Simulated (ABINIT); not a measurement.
# CO2 (Cmce): G0W0 with ABINIT, start to end, part 3 of 3

Wanted: ground state, empty states, screening and self-energy for CO2 (Cmce).

ABINIT 10.8.3; PBEsol and many-body steps on it, plane waves. Known limits of the many-body steps: not at the basis limit; coarse k mesh.

So far. Step 3 (Bands along the symmetry lines): The gap is 6.582 eV, as in the run before at this level. Step 4 (Empty states on the mesh, 4×4×2 mesh, 100 bands): On this mesh the gap is 6.582 eV.

### Step 5. Screening, 4×4×2 mesh, 92 bands, screening to 130.6 eV

The RPA dielectric matrix is built and inverted for each q.

This step: RPA screening on PBEsol, plane waves, norm-conserving pseudopotentials.

File run.abi:

```
acell 3*1.0 Angstrom
rprim 
  2.635911230000 -2.387378120000 0.000000000000
  2.635911230000 2.387378120000 0.000000000000
  0.000000000000 0.000000000000 6.587174910000
ntypat 2
znucl 6 8
natom 6
typat 1 1 2 2 2 2
xred 
  0.000000000000 0.000000000000 0.000000000000
  0.500000000000 0.500000000000 0.500000000000
  0.806508570000 0.193491430000 0.891843390000
  0.193491430000 0.806508570000 0.108156610000
  0.693491430000 0.306508570000 0.391843390000
  0.306508570000 0.693491430000 0.608156610000
pp_dirpath "pseudos"
pseudos "C.upf, O.upf"
ecut 37
ngkpt 4 4 2
nshiftk 1
shiftk 0 0 0
kptopt 1
chksymbreak 0
istwfk *1
occopt 1
irdwfk 1
optdriver 3
nband 92
ecuteps 4.8
inclvkb 2
awtr 1
symchi 1
indata_prefix "in"
outdata_prefix "out"
tmpdata_prefix "tmp"
```

Launch:

```sh
OMP_NUM_THREADS=1 mpirun -n 8 abinit run.abi > log
```

Numbers of over 12 decimals in the logs are rounded to 6 here.

Output:

```text
.Version 10.8.3 of ABINIT. v10.8.2 released Aug 2026.

 Symmetries : space group Cm c a (# 64); Bravais oC (1-face-center ortho.)
[... echo of the input left out ...]
== DATASET  1 ==================================================================
-   mpi_nproc: 8, omp_nthreads: 1 (-1 if OMP is not activated)

--- !DatasetInfo
iteration_state: {dtset: 1, }
dimensions: {natom: 6, nkpt: 14, mband: 92, nsppol: 1, nspinor: 1, nspden: 1, mpw: 6054, }
cutoff_energies: {ecut:  37.0, pawecutdg:  -1.0, }
electrons: {nelect:   3.20000000E+01, charge:   0.00000000E+00, occopt:   1.00000000E+00, tsmear:   1.00000000E-02, }

 SCREENING: Calculation of the susceptibility and dielectric matrices

 Based on a program developped by R.W. Godby, V. Olevano, G. Onida, and L. Reining.
 Incorporated in ABINIT by V. Olevano, G.-M. Rignanese, and M. Torrent.
.Using double precision arithmetic ; gwpc =  8

[... cell and pseudopotentials left out ...]
--------------------------------------------------------------------------------

 ==== K-mesh for the wavefunctions ====
 Number of points in the irreducible wedge :    14
[... list of points left out ...]
 Together with  8 symmetry operations and time-reversal symmetry
 yields    32 points in the full Brillouin Zone.

 ==== Q-mesh for the screening function ====
 Number of points in the irreducible wedge :    14
[... list of points left out ...]
 Together with  8 symmetry operations and time-reversal symmetry
 yields    32 points in the full Brillouin Zone.

 setmesh: FFT mesh size selected  =    30x   30x   50
          total number of points  =        45000

 vcoul_init : cutoff-mode = AUXILIARY_FUNCTION
 q-points for optical limit:   1
     1)      0.000010    0.000020    0.000030

- screening: taking advantage of time-reversal symmetry
- Maximum band index for partially occupied states nbvw = 16
- Remaining bands to be divided among processors   nbcw = 76
- Number of bands treated by each node ~9

 Number of electrons calculated from density =   32.0000; Expected =   32.0000
 average of density, n =  0.057197
 r_s =    1.6101
 omega_plasma =   23.0697 [eV]

 calculating chi0 at frequencies [eV] :
  1    0.000000E+00    0.000000E+00
  2    0.000000E+00    2.306969E+01

--------------------------------------------------------------------------------
  q-point number  1        q = ( 0.000000, 0.000000, 0.000000) [r.l.u.]
--------------------------------------------------------------------------------
[... chi0 elements left out ...]
 For q-point:  0.000010 0.000020 0.000030
  dielectric constant =   1.8338
  dielectric constant without local fields =   2.2197

  Average fulfillment of the sum rule on Im[epsilon] for q-point    1 :     55.06  [%]
[... wings left out ...]
  q-point number  2        q = ( 0.250000, 0.000000, 0.000000) [r.l.u.]
--------------------------------------------------------------------------------
[... chi0 elements left out ...]
  Average fulfillment of the sum rule on Im[epsilon] for q-point    2 :     63.73  [%]

 [... 12 further q-points ...]
```

Wall time 42 s (8 MPI ranks of Arm Neoverse V2, shared host); peak memory 3.2 GiB; 5.6 min of CPU time.

Numbers from this step:

```yaml
eps_infinity_with_local_fields_on_this_mesh_along_the_program_s_q_direction: 1.834
the_same_without_local_fields: 2.220
plasma_frequency: 23.07 eV
plane_waves_in_the_screening_matrix: 277
```

Local fields lower ε∞ by 17 %. On a Γ-centred mesh this coarse the value itself is usually too large, while a short band sum pulls it down.

### Step 6. Self-energy, 4×4×2 mesh, 92 bands, screening to 130.6 eV

The self-energy is evaluated for the states that the input lists, and the levels follow from it, in one-shot runs by the linearised quasiparticle equation.

This step: G0W0 on PBEsol, plane waves, norm-conserving pseudopotentials.

Changes to run.abi since step 5:

```diff
@@ -27,8 +27,17 @@
 irdwfk 1
-optdriver 3
+optdriver 4
 nband 92
+gwcalctyp 0
+ecutsigx 37
+symsigma 1
+nkptgw 2
+kptgw 
+  0.5000000000 0.5000000000 0.0000000000
+  0.0000000000 0.0000000000 0.0000000000
+bdgw 
+  15 18
+  15 18
 ecuteps 4.8
-inclvkb 2
-awtr 1
-symchi 1
+irdscr 1
+ppmodel 1
 indata_prefix "in"
```

Output:

```text
.Version 10.8.3 of ABINIT. v10.8.2 released Aug 2026.

 Symmetries : space group Cm c a (# 64); Bravais oC (1-face-center ortho.)
[... echo of the input left out ...]
== DATASET  1 ==================================================================
-   mpi_nproc: 8, omp_nthreads: 1 (-1 if OMP is not activated)

--- !DatasetInfo
iteration_state: {dtset: 1, }
dimensions: {natom: 6, nkpt: 14, mband: 92, nsppol: 1, nspinor: 1, nspden: 1, mpw: 6054, }
cutoff_energies: {ecut:  37.0, pawecutdg:  -1.0, }
electrons: {nelect:   3.20000000E+01, charge:   0.00000000E+00, occopt:   1.00000000E+00, tsmear:   1.00000000E-02, }

 SIGMA: Calculation of the GW corrections

 Based on a program developped by R.W. Godby, V. Olevano, G. Onida, and L. Reining.
 Incorporated in ABINIT by V. Olevano, G.-M. Rignanese, and M. Torrent.
.Using double precision arithmetic ; gwpc =  8

[... cell and pseudopotentials left out ...]
--------------------------------------------------------------------------------

 ==== K-mesh for the wavefunctions ====
 Number of points in the irreducible wedge :    14
[... list of points left out ...]
 Together with  8 symmetry operations and time-reversal symmetry
 yields    32 points in the full Brillouin Zone.

 ==== Q-mesh for screening function ====
 Number of points in the irreducible wedge :    14
[... list of points left out ...]
 Together with  8 symmetry operations and time-reversal symmetry
 yields    32 points in the full Brillouin Zone.

 vcoul_init : cutoff-mode = AUXILIARY_FUNCTION
 q-points for optical limit:   1
     1)      0.000010    0.000020    0.000030
 setmesh: FFT mesh size selected  =    40x   40x   72
          total number of points  =       115200

 Number of electrons calculated from density =   32.0000; Expected =   32.0000
 average of density, n =  0.057197
 r_s =    1.6101
 omega_plasma =   23.0697 [eV]

 === KS Band Gaps ===
  >>>> For spin  1
   Minimum direct gap =   7.1427 [eV], located at k-point      :   0.0000  0.0000  0.0000
   Fundamental gap    =   6.5818 [eV], Top of valence bands at :   0.5000  0.5000  0.0000
                                       Bottom of conduction at :   0.0000  0.0000  0.0000
 SIGMA fundamental parameters:
 PLASMON POLE MODEL  1
 number of plane-waves for SigmaX                 6011
 number of plane-waves for SigmaC and W            277
 number of plane-waves for wavefunctions          6011
 number of bands                                    92
 number of independent spin polarizations            1
 number of spinorial components                      1
 number of k-points in IBZ                          14
 number of q-points in IBZ                          14
 number of symmetry operations                       8
 number of k-points in BZ                           32
 number of q-points in BZ                           32
 number of frequencies for dSigma/dE                 9
 frequency step for dSigma/dE [eV]                0.25
 number of omega for Sigma on real axis              0
 max omega for Sigma on real axis  [eV]           0.00
 zcut for avoiding poles [eV]                     0.10

 EPSILON^-1 parameters (SCR file):
 dimension of the eps^-1 matrix on file            277
 dimension of the eps^-1 matrix used               277
 number of plane-waves for wavefunctions          6011
 number of bands                                    92
 number of q-points in IBZ                          14
 number of frequencies                               2
 number of real frequencies                          1
 number of imag frequencies                          1

 matrix elements of self-energy operator (all in [eV])

 Perturbative Calculation

--- !SelfEnergy_ee
iteration_state: {dtset: 1, }
kpoint     : [   0.500,    0.500,    0.000, ]
spin       : 1
KS_gap     :    7.767
QP_gap     :   12.997
Delta_QP_KS:    5.231
data: !SigmaeeData |
     Band     E0 <VxcDFT>   SigX SigC(E0)      Z dSigC/dE  Sig(E)    E-E0       E
       15  -3.447 -19.503 -24.934   3.148   0.828  -0.207 -21.395  -1.892  -5.339
       16  -3.115 -19.999 -25.296   3.134   0.828  -0.208 -21.790  -1.791  -4.906
       17   4.651 -15.944  -9.906  -2.007   0.853  -0.172 -12.504   3.440   8.091
       18   5.718 -16.902  -9.948  -2.426   0.846  -0.182 -13.071   3.832   9.549

--- !SelfEnergy_ee
iteration_state: {dtset: 1, }
kpoint     : [   0.000,    0.000,    0.000, ]
spin       : 1
KS_gap     :    7.143
QP_gap     :   10.877
Delta_QP_KS:    3.735
data: !SigmaeeData |
     Band     E0 <VxcDFT>   SigX SigC(E0)      Z dSigC/dE  Sig(E)    E-E0       E
       15  -3.729 -19.235 -24.726   3.146   0.829  -0.206 -21.179  -1.944  -5.673
       16  -3.676 -19.202 -24.719   3.158   0.829  -0.206 -21.157  -1.955  -5.632
       17   3.466 -10.424  -5.714  -2.701   0.886  -0.129  -8.644   1.779   5.245
       18   3.992 -15.084  -9.362  -1.918   0.858  -0.165 -11.819   3.264   7.257

== END DATASET(S) ==============================================================
================================================================================

 -outvars: echo values of variables after computation  --------
           etotal      0.0000000000E+00
            nband          92
             nkpt          14
          spgroup          64
 [... the other variables as echoed above ...]

 Calculation completed.
```

It took 7.2 s on 8 MPI ranks; peak memory 2.2 GiB; 56 s of CPU time.

Numbers from this step:

```yaml
g0w0_gap_on_the_points_computed: 10.15 eV
starting_gap_on_the_mesh: 6.582 eV
k_of_the_valence_top: 0.5, 0.5, 0
k_of_the_conduction_bottom: 0, 0, 0
z_at_the_valence_top: 0.828
z_at_the_conduction_bottom: 0.886
least_direct_g0w0_gap_on_the_computed_points: 10.88 eV
```

The gap on the mesh goes from 6.58 eV to 10.15 eV, a correction of +3.57 eV.

Limits: finite bands, cutoff and mesh; coarse k mesh. v1 is the top filled band, c1 the lowest empty one. The levels before and after the correction (eV, zero at the valence-band top of each column):

```
           conduction bottom  valence top
Kohn-Sham               6.58         0.00
     G0W0              10.15         0.00
```

```
                    level  energy (eV)
Kohn-Sham  (0.5 0.5 0) v2       -0.332
Kohn-Sham  (0.5 0.5 0) v1        0.000
Kohn-Sham  (0.5 0.5 0) c1        7.767
Kohn-Sham  (0.5 0.5 0) c2        8.833
Kohn-Sham            Γ v2       -0.614
Kohn-Sham            Γ v1       -0.561
Kohn-Sham            Γ c1        6.582
Kohn-Sham            Γ c2        7.108
     G0W0  (0.5 0.5 0) v2       -0.433
     G0W0  (0.5 0.5 0) v1        0.000
     G0W0  (0.5 0.5 0) c1       12.997
     G0W0  (0.5 0.5 0) c2       14.455
     G0W0            Γ v2       -0.767
     G0W0            Γ v1       -0.726
     G0W0            Γ c1       10.151
     G0W0            Γ c2       12.163
```

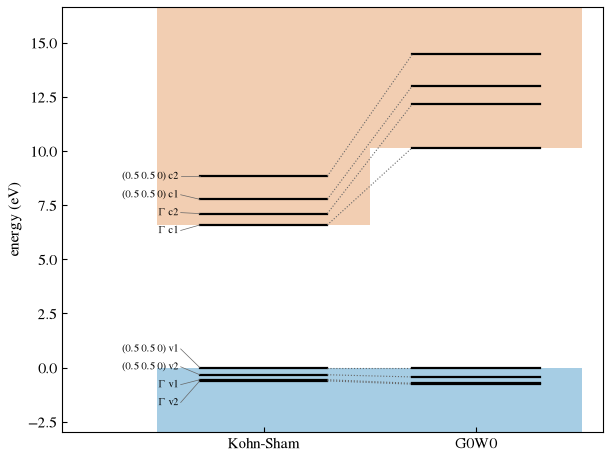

Levels before and after the correction. Shaded: valence and conduction bands.

### Step 7. Where the time went

Times are wall times on 8 MPI ranks of Arm Neoverse V2, shared host, good to a factor of about two.

```
                          step   time  share  memory (GiB)
                  ground state   24 s   19 %          0.73
bands along the symmetry lines   23 s   19 %          0.73
      empty states on the mesh   27 s   22 %           0.7
                     screening   42 s   34 %           3.2
                   self-energy  7.2 s    6 %           2.2
```

### Step 8. Summary of results

```yaml
pbesol_gap: 6.58 eV, indirect
g0w0_gap_on_the_mesh: 10.15 eV
gw_settings: 4×4×2 mesh, 92 bands, screening to 130.6 eV, Godby-Needs plasmon pole
known_limits: not at the basis limit; coarse k mesh
```

G0W0 moves the gap on the mesh from 6.58 eV to 10.15 eV (+3.57 eV), with Z of 0.83 and 0.89 at the edges. Local fields lower the RPA ε∞ on this mesh from 2.22 to 1.83; a Γ-centred mesh this coarse tends to raise both, most where the direct gap is narrow, while a short band sum lowers them. Only 2 of the mesh's irreducible points were corrected, so a valley elsewhere could overtake. The dearest step here is «screening». Bands and cutoff are finite, so the gap is not at the basis limit. The miss can reach some tenths of an eV and take either sign; the mesh is an error of its own. In the G0W0 run levels were corrected at 2 k points alone, so a gap called «on the mesh» is the least over those, and an edge elsewhere would be missed. The 4×4×2 mesh is coarse for this cell, which bears on the long-range parts of exchange and screening.

[Paths, hosts, dates, memory and timing lines, banners, echoed tables and standing remarks are left out of the program output.]

[Logs are printed without paths, hosts, clocks, repeated set-up lines and the standing remarks that a program may print on its own settings, such as how far it seeks lower states.]

[Runs of the session that timed out or met a known fault of the program may be left out.]

[Hosts, paths, dates, database ids (printed as entryN), source tags and the programs' standing remarks are cut or masked in the printed files.]

[G0W0 gaps are taken among the corrected bands and points alone; a level outside them can change the order at an edge.]

[Where the unnamed code stands beside ABINIT at settings called matched, ABINIT's density can come from a denser mesh and the files from another edition; pairs whose starting gaps differed by over 0.03 eV were left out, so agreement reads better than it is.]
